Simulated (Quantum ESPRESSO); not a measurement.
# Y: 7 runs along one coordinate

System: Y (P6₃/mmc, 4 atoms in the cell).
Method: Kohn-Sham DFT of a periodic cell, r2SCAN, SG15 PBE 1.2, no spin polarisation (Quantum ESPRESSO 7.5).

The 7 runs differ only in the geometry, by an even scaling of the cell at fixed fractional positions. The structure derives from a Materials Project entry.

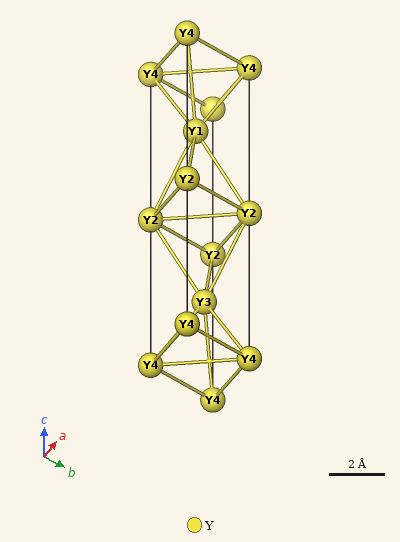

Figure 1. The structure of run 4 (ball-and-stick view of the cell of the calculation, seen at an oblique angle; atoms are numbered from 1 in the order of the input). An atom can appear more than once, as a periodic image.

### Input of run 4
```
&CONTROL
  calculation = 'scf'
  prefix = 'pwscf'
  outdir = './tmp'
  pseudo_dir = './pseudo'
  tprnfor = .true.
  tstress = .true.
  disk_io = 'nowf'
/
&SYSTEM
  ibrav = 0
  nat = 4
  ntyp = 1
  ecutwfc = 70
  nbnd = 31
  input_dft = 'r2scan'
  occupations = 'smearing'
  smearing = 'fd'
  degauss = 0.00367493
  nosym = .true.
  nr1 = 48
  nr2 = 48
  nr3 = 144
/
&ELECTRONS
  conv_thr = 1d-08
  electron_maxstep = 120
  mixing_beta = 0.5
/
ATOMIC_SPECIES
Y     88.9058 Y_ONCV_PBE-1.2.upf
CELL_PARAMETERS angstrom
   3.6425441402    0.0000000000    0.0000000000
  -1.8212720701    3.1545357598    0.0000000000
   0.0000000000    0.0000000000   11.8441303500
ATOMIC_POSITIONS crystal
Y      0.6666666667    0.3333333333    0.7500000000
Y      0.0000000000    0.0000000000    0.5000000000
Y      0.3333333333    0.6666666667    0.2500000000
Y      0.0000000000    0.0000000000    0.0000000000
K_POINTS automatic
4 4 2 0 0 0
```

Command:
```bash
OMP_NUM_THREADS=1 mpirun -n 2 pw.x -nk 2 -in pw.in > pw.out
```

Run 3 differs from it as follows:
```diff
-   3.6425441402    0.0000000000    0.0000000000
-  -1.8212720701    3.1545357598    0.0000000000
-   0.0000000000    0.0000000000   11.8441303500
+   3.6180967986    0.0000000000    0.0000000000
+  -1.8090483993    3.1333637409    0.0000000000
+   0.0000000000    0.0000000000   11.7646371471
```

### Results, with one run withheld

```csv
run,volume per atom (Å³),"free energy per atom, from the lowest run given (meV)",pressure (GPa)
1,31.982,6.86,1.89
2,32.663,0.86,0.94
3,33.343,?,?
4,34.024,0.00,−0.69
5,34.704,4.42,−1.39
6,35.385,11.64,−2.01
7,36.065,21.39,−2.58
```

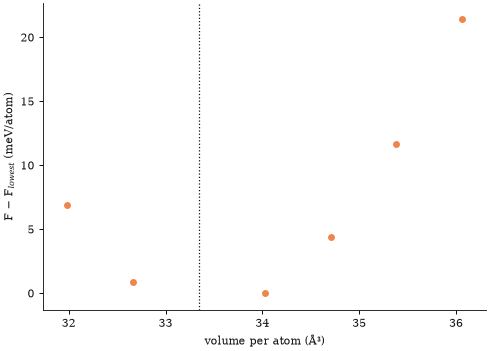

Figure 2. Free energy per atom of the runs given; the dotted line marks run 3.

Estimate the energy of run 3 from the others.

A cubic polynomial in V^(−2/3) (the Birch–Murnaghan form), fitted to the 6 runs given, misses them by under 0.01 meV per atom. With x = V^(−2/3) − 0.09512 Å⁻², it reads F = 0.2876 − 2528.1 x + 9.9482e+05 x² + 6.5608e+05 x³ (meV per atom). At run 3 it gives −1.30 meV per atom, and the run itself gives −1.31. The slope of the fit gives a pressure −dF/dV of 0.09 GPa there, and the run prints 0.08 GPa. The fit has its minimum at 33.416 Å³ per atom, where V d²F/dV² gives 39.5 GPa. Cell shape and fractional positions are held, so this is the stiffness under even scaling; the relaxed bulk modulus wasn't computed.

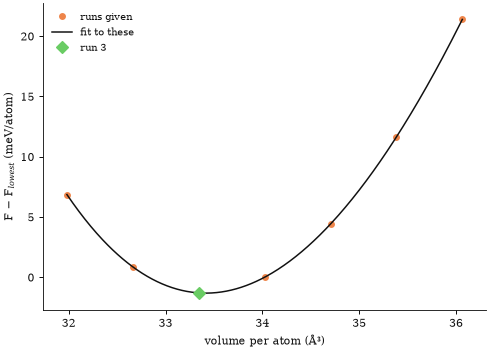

Figure 3. The fit and the withheld run.

### Some lines of the output (run 3)
```
[...]
     total energy              =    -308.82825443 Ry
     total energy              =    -308.86969054 Ry
     total energy              =    -308.87450018 Ry
     total energy              =    -308.87656038 Ry
     total energy              =    -308.87687474 Ry
     total energy              =    -308.87688224 Ry
     total energy              =    -308.87688787 Ry
     total energy              =    -308.87688868 Ry
     total energy              =    -308.87688875 Ry
     the Fermi energy is     9.3063 ev
!    total energy              =    -308.87688876 Ry
     The total energy is F=E-TS. E is the sum of the following terms:
     Computing stress (Cartesian axis) and pressure
          total   stress  (Ry/bohr**3)                   (kbar)     P=        0.81
```

Notes: Further notes kept with the run: potentials made for another functional. Notes on the run: SCF correction compared to forces is large. Points of doubt noted for this run: coarse mesh; potentials made for another functional. The k-point mesh is coarse for a cell of this size, so the results may not be converged.

Run times: 7 timed runs behind this (r2SCAN single point; inputs of 4 atoms) needed 4.5 to 5.3 min of wall time each (median 5 min), on 2 MPI ranks of Arm Neoverse V2. The hosts were shared with other jobs.
